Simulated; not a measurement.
# AlGaAs2: alloying with B, part 3 of 4

Aim: let B take some of the Ga sites of AlGaAs2 in small ordered cells, and find the energy of mixing, the volume and the gap against composition.

DFT PBE, scalar-relativistic, plane waves, PAW.

## (9) x = 0.500: B on atoms 7 8

Input file input.yaml:

```yaml
crystal:
  lattice:
    - [3.8864317193, -2.2438323993, 6.4318047855]
    - [0.0, 4.4876647986, 6.4318047855]
    - [-3.8864317193, -2.2438323993, 6.4318047855]
  atoms:
    - { symbol: Al, position: [1.0002959305, 1.0002959305, 1.0002959305] }
    - { symbol: Al, position: [0.5002959305, 1.0002959305, 0.5002959305] }
    - { symbol: Al, position: [1.0002959305, 0.5002959305, 0.5002959305] }
    - { symbol: Al, position: [0.5002959305, 0.5002959305, 1.0002959305] }
    - { symbol: Ga, position: [0.5011403343, 0.5011403343, 0.5011403343] }
    - { symbol: Ga, position: [0.0011403343, 0.5011403343, 0.0011403343] }
    - { symbol: B, position: [0.5011403343, 0.0011403343, 0.0011403343] }
    - { symbol: B, position: [0.0011403343, 0.0011403343, 0.5011403343] }
    - { symbol: As, position: [0.1291241682, 0.1291241682, 0.1291241682] }
    - { symbol: As, position: [0.6291241682, 0.1291241682, 0.6291241682] }
    - { symbol: As, position: [0.1291241682, 0.6291241682, 0.6291241682] }
    - { symbol: As, position: [0.6291241682, 0.6291241682, 0.1291241682] }
    - { symbol: As, position: [0.6194405671, 0.6194405671, 0.6194405671] }
    - { symbol: As, position: [0.1194405671, 0.6194405671, 0.1194405671] }
    - { symbol: As, position: [0.6194405671, 0.1194405671, 0.1194405671] }
    - { symbol: As, position: [0.1194405671, 0.1194405671, 0.6194405671] }
basis:
  ecutwfc: 420
kpoints:
  mp_grid: { grid: [6, 6, 6] }
hamiltonian:
  xc: pbe
scf:
  occupations: { method: gaussian, width: 0.01 }
output:
  forces: true
  stress: true
  eigenvalues: true
relax:
  adjacent_minimum: "off"
  f_tol: 0.015
  max_steps: 60
  cell: { stress_tol: 0.15 }
```

Run with:

```sh
$ dft run input.yaml --threads 2 --pin off --max-ram 5120MiB --backend cpu --events-out ev --progress --plain --runs-dir out
```

Output:

```text
Warning: RAYON_NUM_THREADS=2 ignored (pool sized by the plan → 2); use --threads N
[... 11 set-up lines as earlier in the session ...]
Crystal: 16 atoms, lattice volume = 336.531 Å³
Basis set: ecut = 420 eV, 6543 PW (Γ), exchange–correlation on 108×108×108 points (8 copies of the dense FFT grid, shifted against one another)
Bands: 99, of which v1, the nominal top of the filled ones, is band 82 counted from 1 (81 counted from 0)
Symmetry: 4 space group operations
Space group: Pm (ITA 6), of the structure as read, at distance tolerance 7.0e-5 Å
k-points: 68 of 216 (time reversal used)
[... 1 set-up line as earlier in the session ...]
Non-local potential: Ga, projectors of the file, l = 0: 2, l = 1: 2, l = 2: 3, l = 3: 1
[... 4 set-up lines as earlier in the session ...]
PAW one-centre angular grid: Ga, 590 points (default); XC on 64 Gauss nodes
[... 5 set-up lines as earlier in the session ...]
SCF iter   1: F=—  HF=-48878.727731 eV  |F-HF|=—  |Δ(HF+E_count)|=         —  Δρ=1.65e-3  dr2=2.07e-2  ethr=1.77e-3  ⟨swp⟩=6.2  Hψ=25083  notcnv=0  defer=137
preconditioner: auto → Resta (q_TF=auto, 2.420 Å⁻¹)  ε∞=3.9  [insulator: Δε(μ)=0.418 eV  Ē_g=10.926 eV  σ=0.010 eV  W_gap=1.00  n_scr=64 (ndim 8)  ℏωp=18.6 eV  f_vac=0.020  D(μ)=0.00/eV (n_scr^D=0)  ε∞_Penn≈3.9]
SCF iter   2: F=—  HF=-48878.719303 eV  |F-HF|=—  |Δ(HF+E_count)|=   8.43e-3  Δρ=8.73e-4  dr2=4.04e-3  ethr=1.26e-5  ⟨swp⟩=3.0  Hψ=11375  notcnv=0  defer=725
SCF iter   3: F=—  HF=-48878.719046 eV  |F-HF|=—  |Δ(HF+E_count)|=   2.57e-4  Δρ=4.42e-4  dr2=7.59e-4  ethr=2.47e-6  ⟨swp⟩=2.0  Hψ=9294  notcnv=0  defer=725
SCF iter   4: F=—  HF=-48878.718805 eV  |F-HF|=—  |Δ(HF+E_count)|=   2.40e-4  Δρ=1.65e-4  dr2=1.40e-4  ethr=4.63e-7  ⟨swp⟩=2.0  Hψ=9184  notcnv=0  defer=725
SCF iter   5: F=—  HF=-48878.718887 eV  |F-HF|=—  |Δ(HF+E_count)|=   8.17e-5  Δρ=4.90e-5  dr2=1.40e-5  ethr=8.52e-8  ⟨swp⟩=2.0  Hψ=10902  notcnv=0  defer=725
SCF iter   6: F=—  HF=-48878.718843 eV  |F-HF|=—  |Δ(HF+E_count)|=   4.38e-5  Δρ=2.49e-5  dr2=2.68e-6  ethr=8.55e-9  ⟨swp⟩=2.0  Hψ=11583  notcnv=0  defer=725
SCF iter   7: F=—  HF=-48878.718844 eV  |F-HF|=—  |Δ(HF+E_count)|=   7.37e-7  Δρ=7.79e-6  dr2=2.35e-7  ethr=1.63e-9  ⟨swp⟩=2.0  Hψ=11583  notcnv=0  defer=725
SCF iter   8: F=-48878.718844 eV  HF=-48878.718844 eV  |F-HF|=2.84e-9  |Δ(HF+E_count)|=   4.71e-7  Δρ=1.45e-6  dr2=1.01e-8  ethr=6.10e-11  ⟨swp⟩=10.1  Hψ=31229  notcnv=0
SCF 1 converged in 8 iterations: F = -48878.718844 eV  dr2 = 1.01e-8
relax step   1: F+E_penalty+E_count = -48878.71884434 eV  Δ(F+E_penalty+E_count) = +0.000e0 eV  max|allowed force component| = 2.330e0 eV/Å  Δτ_max = 0.0000 Å  P = +1.363 GPa  Ω = 336.531 Å³  (8 SCF iters, dr2 threshold 1.00e-7 eV, accepted)
[... 15 lines left out ...]
relax step   2: F+E_penalty+E_count = -48879.88759646 eV  Δ(F+E_penalty+E_count) = -1.169e0 eV  max|allowed force component| = 5.919e-1 eV/Å  Δτ_max = 0.1952 Å  P = +0.723 GPa  Ω = 333.097 Å³  energy of the carried Pulay correction = +8.817e-4 eV  (8 SCF iters, dr2 threshold 1.60e-6 eV, accepted)
[... 22 lines left out ...]
relax step   4: F+E_penalty+E_count = -48879.96745127 eV  Δ(F+E_penalty+E_count) = -6.259e-3 eV  max|allowed force component| = 3.125e-2 eV/Å  Δτ_max = 0.0094 Å  P = -0.011 GPa  Ω = 336.881 Å³  energy of the carried Pulay correction = -8.932e-5 eV  (5 SCF iters, dr2 threshold 8.25e-7 eV, accepted)
[... 18 lines left out ...]
relax step   6: F+E_penalty+E_count = -48879.96789851 eV  Δ(F+E_penalty+E_count) = -1.342e-4 eV  max|allowed force component| = 1.167e-2 eV/Å  Δτ_max = 0.0000 Å  P = -0.002 GPa  Ω = 336.843 Å³  stress off target by 2.05e-2 GPa  SCF on the basis re-selected at this cell (its energy is not comparable with the rows above)  (4 SCF iters)
[... 1 line left out ...]
SCF converged after 4 iterations
Free energy (F): -48879.967899 eV
Harris-Foulkes:  -48879.967899 eV  (|F-HF|=1.09e-9)
Internal energy: -48879.967899 eV  (E = F + TS)
E sigma→0 (E₀):  -48879.967899 eV
Fermi energy:    7.682620 eV
--- Per-component energies (eV) ---
  E_band       = -2207.706013
  E_kinetic    = 1234.555811
  E_local      = -20901.019928  (includes V_loc(G=0)·N_el)
  E_nonlocal   = -4447.024454
  E_hartree    = 10917.755106
  E_xc         = -990.403304
  E_vxc        = -936.301193  (∫ρ·V_xc dr)
  E_paw        = -20690.299706  (= ΣΔE_a)
  E_vpaw       = 1006.573130  (= ΣTr[D̂ρ^β])
  E_aug_tail   = -0.000177  (compensation charges beyond the density's cutoff)
  E_ewald      = -14003.531247
  E_smearing   = -0.000000  (= −TS)
  E_closure    = 0.000000  (closes the sum)
  Σ components = -48879.967899   (vs F -48879.967899, Δ=0.00e0)
--- Forces (eV/Å), atoms counted from 1 ---
  atom   1  Al    -0.00000000     0.00397856     0.00465546
  atom   2  Al    -0.00000000     0.00397856     0.00465546
  atom   3  Al     0.00000000     0.00201938    -0.01167372
  atom   4  Al     0.00000000     0.00201938    -0.01167372
  atom   5  Ga     0.00000000    -0.00219451    -0.00184318
  atom   6  Ga     0.00000000    -0.00219451    -0.00184318
  atom   7  B     -0.00000000    -0.00363659    -0.00124078
  atom   8  B     -0.00000000    -0.00363659    -0.00124078
  atom   9  As     0.00000000     0.00668968    -0.00361685
  atom  10  As     0.00000000     0.00668968    -0.00361685
  atom  11  As     0.00000000    -0.00265504     0.00480712
  atom  12  As     0.00000000    -0.00265504     0.00480712
  atom  13  As    -0.00000000    -0.00615971     0.01137293
  atom  14  As    -0.00000000    -0.00615971     0.01137293
  atom  15  As    -0.00000000     0.00195671    -0.00245985
  atom  16  As    -0.00000000     0.00195671    -0.00245985
  max |Σ_I F_I| component: 3.05e-6 eV/Å
--- Stress (GPa, compression-positive) ---
       -0.020039       0.000000       0.000000
        0.000000      -0.003116       0.006689
        0.000000       0.006703       0.018642
  P = ⅓ Tr σ = -0.0015 GPa (-0.015 kbar)
--- Band table (eV; the first three rows and the last of 68) ---
[... 4 lines left out ...]
--- Relaxed structure (5 steps of the walk, 5 accepted, 1 SCFs on fresh bases) ---
  F+E_penalty+E_count = -48879.96789851 eV   max|allowed force component| = 1.167e-2 eV/Å   (the final SCF, on the basis selected at the relaxed cell)
  cell:  # Å, volume = 336.8434 Å³
    - [3.8862363196139023, -2.276245822627707, 6.401188229339621]
    - [0.0, 4.500507936415108, 6.383052926104887]
    - [-3.8862363196139023, -2.276245822627707, 6.401188229339621]
  atoms:
    - { symbol: Al, position: [0.9991015645466201, 1.0000604398420654, 0.9991015645466201] }
    - { symbol: Al, position: [0.49910156454661997, 1.0000604398420654, 0.49910156454661997] }
    - { symbol: Al, position: [1.001616926957351, 0.4983717037488392, 0.5016169269573507] }
    - { symbol: Al, position: [0.5016169269573507, 0.4983717037488392, 1.001616926957351] }
    - { symbol: Ga, position: [0.4997371694186514, 0.5010917243199081, 0.4997371694186514] }
    - { symbol: Ga, position: [-0.00026283058134871085, 0.5010917243199081, -0.00026283058134871085] }
    - { symbol: B, position: [0.5029544627995957, -0.0025458152241210064, 0.002954462799595603] }
    - { symbol: B, position: [0.002954462799595603, -0.0025458152241210064, 0.5029544627995957] }
    - { symbol: As, position: [0.1430017624757926, 0.10599253680665097, 0.1430017624757926] }
    - { symbol: As, position: [0.6430017624757924, 0.10599253680665088, 0.6430017624757924] }
    - { symbol: As, position: [0.11350293215851193, 0.6591578510347411, 0.6135029321585119] }
    - { symbol: As, position: [0.613502932158512, 0.6591578510347411, 0.11350293215851204] }
    - { symbol: As, position: [0.6259824370838513, 0.6248577378190565, 0.6259824370838513] }
    - { symbol: As, position: [0.12598243708385135, 0.6248577378190564, 0.12598243708385135] }
    - { symbol: As, position: [0.6141047447596262, 0.11301582185285941, 0.11410474475962618] }
    - { symbol: As, position: [0.11410474475962618, 0.11301582185285941, 0.6141047447596262] }
```

Run time: 14 min. Hardware: 2 threads of Intel Xeon Platinum 8259CL at 2.50GHz (Skylake/Cascade Lake), shared host; peak memory 1.9 GiB.

The steps of the relaxation:

| step | energy from step 1 (eV/cell) | largest force component (eV/Å) | pressure (GPa) | volume (Å³) |
| --- | --- | --- | --- | --- |
| 1 | 0.0000 | 2.3299 | 1.36 | 336.53 |
| 2 | -1.1688 | 0.5919 | 0.72 | 333.10 |
| 3 | -1.2423 | 0.0711 | 0.13 | 336.09 |
| 4 | -1.2486 | 0.0313 | -0.01 | 336.88 |
| 5 | -1.2489 | 0.0117 | 0.00 | 336.84 |
| 6 | -1.2491 | 0.0117 | 0.00 | 336.84 |

Step 1 is the start. Step 6 repeats the geometry before it on a plane-wave basis chosen anew for that cell, so its energy need not be comparable with the rows above.

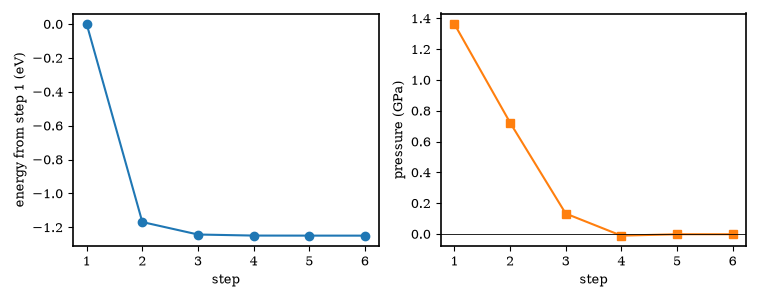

Energy and pressure along the relaxation.

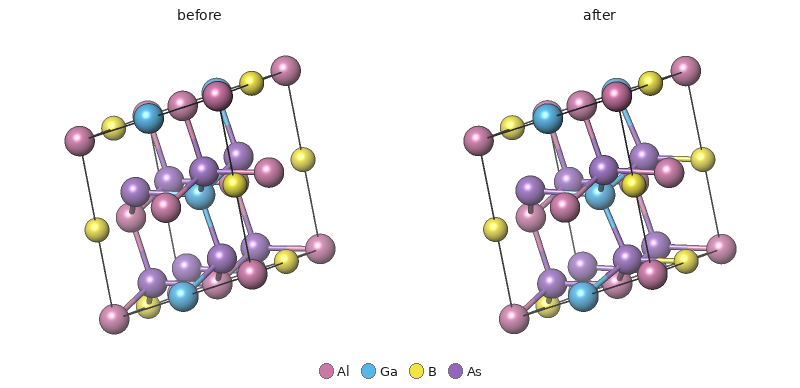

The structure before (left) and after (right) the relaxation, drawn at the same scale.

|  | before | after | change |
| --- | --- | --- | --- |
| a (Å) | 7.843 | 7.827 | -0.2 % |
| b (Å) | 7.843 | 7.810 | -0.4 % |
| c (Å) | 7.843 | 7.827 | -0.2 % |
| α (°) | 59.41 | 59.95 | +0.9 % |
| β (°) | 59.41 | 59.54 | +0.2 % |
| γ (°) | 59.41 | 59.95 | +0.9 % |
| volume (Å³/atom) | 21.03 | 21.05 | +0.1 % |
| shortest distance (Å) | 2.283 | 2.158 | -5.5 % |
| space group (0.01 Å) | Pm | Pm | same |

Forces and stress were held to the start's 4 operations: a distortion of lower symmetry was not tested.

## (10) x = 0.250: B on atoms 6

Input file input.yaml:

```yaml
crystal:
  lattice:
    - [3.9718067199, -2.2931236789, 6.5278564607]
    - [0.0, 4.5862473578, 6.5278564607]
    - [-3.9718067199, -2.2931236789, 6.5278564607]
  atoms:
    - { symbol: Al, position: [1.0000152588, 1.0000152588, 1.0000152588] }
    - { symbol: Al, position: [0.5000152588, 1.0000152588, 0.5000152588] }
    - { symbol: Al, position: [1.0000152588, 0.5000152588, 0.5000152588] }
    - { symbol: Al, position: [0.5000152588, 0.5000152588, 1.0000152588] }
    - { symbol: Ga, position: [0.5006532499, 0.5006532499, 0.5006532499] }
    - { symbol: B, position: [0.0006532499, 0.5006532499, 0.0006532499] }
    - { symbol: Ga, position: [0.5006532499, 0.0006532499, 0.0006532499] }
    - { symbol: Ga, position: [0.0006532499, 0.0006532499, 0.5006532499] }
    - { symbol: As, position: [0.1268813986, 0.1268813986, 0.1268813986] }
    - { symbol: As, position: [0.6268813986, 0.1268813986, 0.6268813986] }
    - { symbol: As, position: [0.1268813986, 0.6268813986, 0.6268813986] }
    - { symbol: As, position: [0.6268813986, 0.6268813986, 0.1268813986] }
    - { symbol: As, position: [0.6224510926, 0.6224510926, 0.6224510926] }
    - { symbol: As, position: [0.1224510926, 0.6224510926, 0.1224510926] }
    - { symbol: As, position: [0.6224510926, 0.1224510926, 0.1224510926] }
    - { symbol: As, position: [0.1224510926, 0.1224510926, 0.6224510926] }
basis:
  ecutwfc: 420
kpoints:
  mp_grid: { grid: [6, 6, 6] }
hamiltonian:
  xc: pbe
scf:
  occupations: { method: gaussian, width: 0.01 }
output:
  forces: true
  stress: true
  eigenvalues: true
relax:
  adjacent_minimum: "off"
  f_tol: 0.015
  max_steps: 60
  cell: { stress_tol: 0.15 }
```

Run with:

```sh
$ dft run input.yaml --threads 2 --pin off --max-ram 5120MiB --backend cpu --events-out ev --progress --plain --runs-dir out
```

Output:

```text
Warning: RAYON_NUM_THREADS=2 ignored (pool sized by the plan → 2); use --threads N
[... 11 set-up lines as earlier in the session ...]
Crystal: 16 atoms, lattice volume = 356.728 Å³
Basis set: ecut = 420 eV, 6927 PW (Γ), exchange–correlation on 108×108×108 points (8 copies of the dense FFT grid, shifted against one another)
Bands: 105, of which v1, the nominal top of the filled ones, is band 87 counted from 1 (86 counted from 0)
[... 1 set-up line as earlier in the session ...]
Space group: R3m (ITA 160), of the structure as read, at distance tolerance 7.1e-5 Å
k-points: 32 of 216 (time reversal used)
[... 12 set-up lines as earlier in the session ...]
SCF iter   1: F=—  HF=-52508.030359 eV  |F-HF|=—  |Δ(HF+E_count)|=         —  Δρ=1.79e-3  dr2=2.72e-2  ethr=1.77e-3  ⟨swp⟩=6.1  Hψ=12594  notcnv=0  defer=46
preconditioner: auto → Resta (q_TF=auto, 2.421 Å⁻¹)  ε∞=3.7  [insulator: Δε(μ)=0.386 eV  Ē_g=11.671 eV  σ=0.010 eV  W_gap=1.00  n_scr=64 (ndim 8)  ℏωp=19.1 eV  f_vac=0.032  D(μ)=0.00/eV (n_scr^D=0)  ε∞_Penn≈3.7]
SCF iter   2: F=—  HF=-52508.019928 eV  |F-HF|=—  |Δ(HF+E_count)|=   1.04e-2  Δρ=9.28e-4  dr2=5.37e-3  ethr=1.57e-5  ⟨swp⟩=3.0  Hψ=5743  notcnv=0  defer=352
SCF iter   3: F=—  HF=-52508.019297 eV  |F-HF|=—  |Δ(HF+E_count)|=   6.31e-4  Δρ=4.72e-4  dr2=9.93e-4  ethr=3.09e-6  ⟨swp⟩=2.0  Hψ=4736  notcnv=0  defer=352
SCF iter   4: F=—  HF=-52508.018975 eV  |F-HF|=—  |Δ(HF+E_count)|=   3.22e-4  Δρ=1.77e-4  dr2=1.74e-4  ethr=5.71e-7  ⟨swp⟩=2.0  Hψ=4713  notcnv=0  defer=352
SCF iter   5: F=—  HF=-52508.019069 eV  |F-HF|=—  |Δ(HF+E_count)|=   9.38e-5  Δρ=5.51e-5  dr2=1.99e-5  ethr=9.99e-8  ⟨swp⟩=2.9  Hψ=5404  notcnv=0  defer=352
SCF iter   6: F=—  HF=-52508.018936 eV  |F-HF|=—  |Δ(HF+E_count)|=   1.33e-4  Δρ=2.54e-5  dr2=3.01e-6  ethr=1.15e-8  ⟨swp⟩=2.0  Hψ=5792  notcnv=0  defer=352
SCF iter   7: F=—  HF=-52508.018937 eV  |F-HF|=—  |Δ(HF+E_count)|=   9.61e-7  Δρ=8.37e-6  dr2=2.33e-7  ethr=1.73e-9  ⟨swp⟩=2.0  Hψ=5792  notcnv=0  defer=352
SCF iter   8: F=-52508.018937 eV  HF=-52508.018937 eV  |F-HF|=2.48e-9  |Δ(HF+E_count)|=   6.42e-7  Δρ=1.84e-6  dr2=1.17e-8  ethr=5.75e-11  ⟨swp⟩=10.1  Hψ=16684  notcnv=0
SCF 1 converged in 8 iterations: F = -52508.018937 eV  dr2 = 1.17e-8
relax step   1: F+E_penalty+E_count = -52508.01893730 eV  Δ(F+E_penalty+E_count) = +0.000e0 eV  max|allowed force component| = 1.877e0 eV/Å  Δτ_max = 0.0000 Å  P = +0.856 GPa  Ω = 356.728 Å³  (8 SCF iters, dr2 threshold 1.00e-7 eV, accepted)
[... 14 lines left out ...]
relax step   2: F+E_penalty+E_count = -52508.83153072 eV  Δ(F+E_penalty+E_count) = -8.126e-1 eV  max|allowed force component| = 1.711e-1 eV/Å  Δτ_max = 0.1952 Å  P = +0.337 GPa  Ω = 354.708 Å³  energy of the carried Pulay correction = +4.483e-4 eV  (7 SCF iters, dr2 threshold 1.60e-6 eV, accepted)
[... 21 lines left out ...]
relax step   4: F+E_penalty+E_count = -52508.84485415 eV  Δ(F+E_penalty+E_count) = -1.420e-3 eV  max|allowed force component| = 2.140e-2 eV/Å  Δτ_max = 0.0075 Å  P = +0.001 GPa  Ω = 356.664 Å³  energy of the carried Pulay correction = +1.423e-5 eV  (5 SCF iters, dr2 threshold 4.41e-7 eV, accepted)
[... 17 lines left out ...]
relax step   6: F+E_penalty+E_count = -52508.84497892 eV  Δ(F+E_penalty+E_count) = -7.920e-6 eV  max|allowed force component| = 3.979e-3 eV/Å  Δτ_max = 0.0000 Å  P = +0.004 GPa  Ω = 356.626 Å³  stress off target by 1.37e-2 GPa  SCF on the basis re-selected at this cell (its energy is not comparable with the rows above)  (3 SCF iters)
[... 1 line left out ...]
SCF converged after 3 iterations
Free energy (F): -52508.844979 eV
Harris-Foulkes:  -52508.844979 eV  (|F-HF|=1.41e-8)
Internal energy: -52508.844979 eV  (E = F + TS)
E sigma→0 (E₀):  -52508.844979 eV
Fermi energy:    7.317579 eV
--- Per-component energies (eV) ---
  E_band       = -2311.106817
  E_kinetic    = 1305.042736
  E_local      = -23346.178121  (includes V_loc(G=0)·N_el)
  E_nonlocal   = -4034.967080
  E_hartree    = 12061.775877
  E_xc         = -1028.052706
  E_vxc        = -956.963257  (∫ρ·V_xc dr)
  E_paw        = -22600.223435  (= ΣΔE_a)
  E_vpaw       = 598.407079  (= ΣTr[D̂ρ^β])
  E_aug_tail   = -0.000253  (compensation charges beyond the density's cutoff)
  E_ewald      = -14866.241997
  E_smearing   = -0.000000  (= −TS)
  E_closure    = -0.000000  (closes the sum)
  Σ components = -52508.844979   (vs F -52508.844979, Δ=0.00e0)
--- Forces (eV/Å), atoms counted from 1 ---
  atom   1  Al    -0.00000000     0.00181107     0.00016928
  atom   2  Al     0.00000000     0.00000000    -0.00397881
  atom   3  Al    -0.00156843    -0.00090553     0.00016928
  atom   4  Al     0.00156843    -0.00090553     0.00016928
  atom   5  Ga     0.00000000    -0.00257996     0.00130561
  atom   6  B     -0.00000000    -0.00000000    -0.00173147
  atom   7  Ga     0.00223431     0.00128998     0.00130561
  atom   8  Ga    -0.00223431     0.00128998     0.00130561
  atom   9  As     0.00000000    -0.00045444    -0.00222304
  atom  10  As    -0.00000000    -0.00000000     0.00177196
  atom  11  As     0.00039356     0.00022722    -0.00222304
  atom  12  As    -0.00039356     0.00022722    -0.00222304
  atom  13  As     0.00000000     0.00104919     0.00168395
  atom  14  As    -0.00000000     0.00000000     0.00113684
  atom  15  As    -0.00090863    -0.00052460     0.00168395
  atom  16  As     0.00090863    -0.00052460     0.00168395
  max |Σ_I F_I| component: 5.90e-6 eV/Å
--- Stress (GPa, compression-positive) ---
       -0.000134      -0.000000      -0.000000
       -0.000000      -0.000134       0.000000
       -0.000000       0.000000       0.013656
  P = ⅓ Tr σ = 0.0045 GPa (0.045 kbar)
--- Band table (eV; the first three rows and the last of 32) ---
[... 4 lines left out ...]
--- Relaxed structure (5 steps of the walk, 5 accepted, 1 SCFs on fresh bases) ---
  F+E_penalty+E_count = -52508.84497892 eV   max|allowed force component| = 3.979e-3 eV/Å   (the final SCF, on the basis selected at the relaxed cell)
  cell:  # Å, volume = 356.6263 Å³
    - [3.97883883442336, -2.2971836721164633, 6.502944089174889]
    - [-3.742949157117481e-33, 4.594367344232927, 6.502944089174889]
    - [-3.97883883442336, -2.2971836721164633, 6.502944089174889]
  atoms:
    - { symbol: Al, position: [0.9999285367162543, 0.9995166174863549, 0.9999285367162543] }
    - { symbol: Al, position: [0.4999615352461583, 0.9999615352461582, 0.4999615352461583] }
    - { symbol: Al, position: [0.999928536716254, 0.49992853671625415, 0.49951661748635473] }
    - { symbol: Al, position: [0.49951661748635473, 0.49992853671625415, 0.999928536716254] }
    - { symbol: Ga, position: [0.4999541467819095, 0.5005868089436677, 0.4999541467819095] }
    - { symbol: B, position: [0.00014096257808540735, 0.5001409625780853, 0.00014096257808540735] }
    - { symbol: Ga, position: [0.4999541467819093, -4.585321809055798e-5, 0.0005868089436675272] }
    - { symbol: Ga, position: [0.000586808943667555, -4.5853218090585735e-5, 0.4999541467819093] }
    - { symbol: As, position: [0.11334533420264505, 0.15799130309424683, 0.11334533420264505] }
    - { symbol: As, position: [0.6247586676235131, 0.12475866762351312, 0.6247586676235131] }
    - { symbol: As, position: [0.11334533420264487, 0.6133453342026448, 0.6579913030942467] }
    - { symbol: As, position: [0.6579913030942466, 0.6133453342026448, 0.11334533420264487] }
    - { symbol: As, position: [0.6254090125538667, 0.6256565595055289, 0.6254090125538667] }
    - { symbol: As, position: [0.11411748461309368, 0.6141174846130936, 0.11411748461309368] }
    - { symbol: As, position: [0.6254090125538666, 0.12540901255386663, 0.12565655950552884] }
    - { symbol: As, position: [0.1256565595055289, 0.1254090125538667, 0.6254090125538667] }
```

It took 7.5 min on 2 threads of Intel Xeon Platinum 8259CL at 2.50GHz (Skylake/Cascade Lake), shared host; peak memory 1.4 GiB.

The steps of the relaxation:

| step | energy from step 1 (eV/cell) | largest force component (eV/Å) | pressure (GPa) | volume (Å³) |
| --- | --- | --- | --- | --- |
| 1 | 0.0000 | 1.8767 | 0.86 | 356.73 |
| 2 | -0.8126 | 0.1711 | 0.34 | 354.71 |
| 3 | -0.8245 | 0.0840 | 0.02 | 356.68 |
| 4 | -0.8259 | 0.0214 | 0.00 | 356.66 |
| 5 | -0.8260 | 0.0040 | 0.00 | 356.63 |
| 6 | -0.8260 | 0.0040 | 0.00 | 356.63 |

Step 1 is the start. Step 6 repeats the geometry before it on a plane-wave basis chosen anew for that cell, so its energy need not be comparable with the rows above.

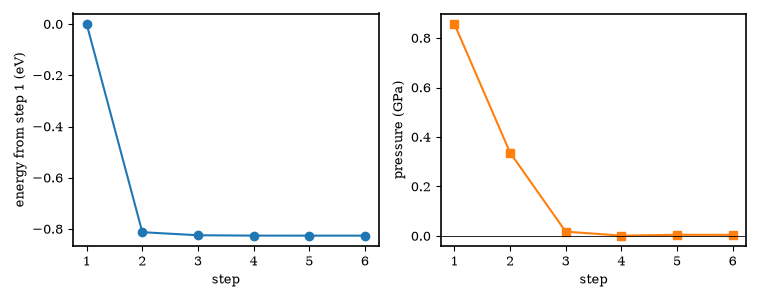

Energy and pressure along the relaxation.

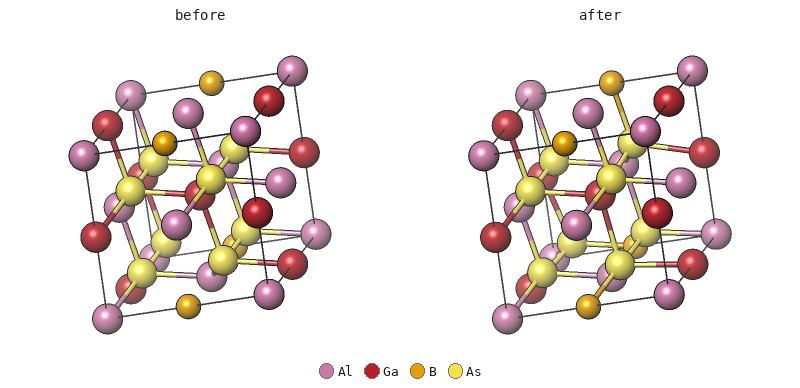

Before and after, at one scale.

|  | before | after | change |
| --- | --- | --- | --- |
| a (Å) | 7.978 | 7.962 | -0.2 % |
| b (Å) | 7.978 | 7.962 | -0.2 % |
| c (Å) | 7.978 | 7.962 | -0.2 % |
| α (°) | 59.72 | 59.96 | +0.4 % |
| β (°) | 59.72 | 59.96 | +0.4 % |
| γ (°) | 59.72 | 59.96 | +0.4 % |
| volume (Å³/atom) | 22.30 | 22.29 | 0.0 % |
| shortest distance (Å) | 2.385 | 2.223 | -6.8 % |
| space group (0.01 Å) | R3m | R3m | same |

The run keeps the 6 symmetry operations of the start, so it could not have lowered the symmetry.

(Continued in part 4 of 4.)
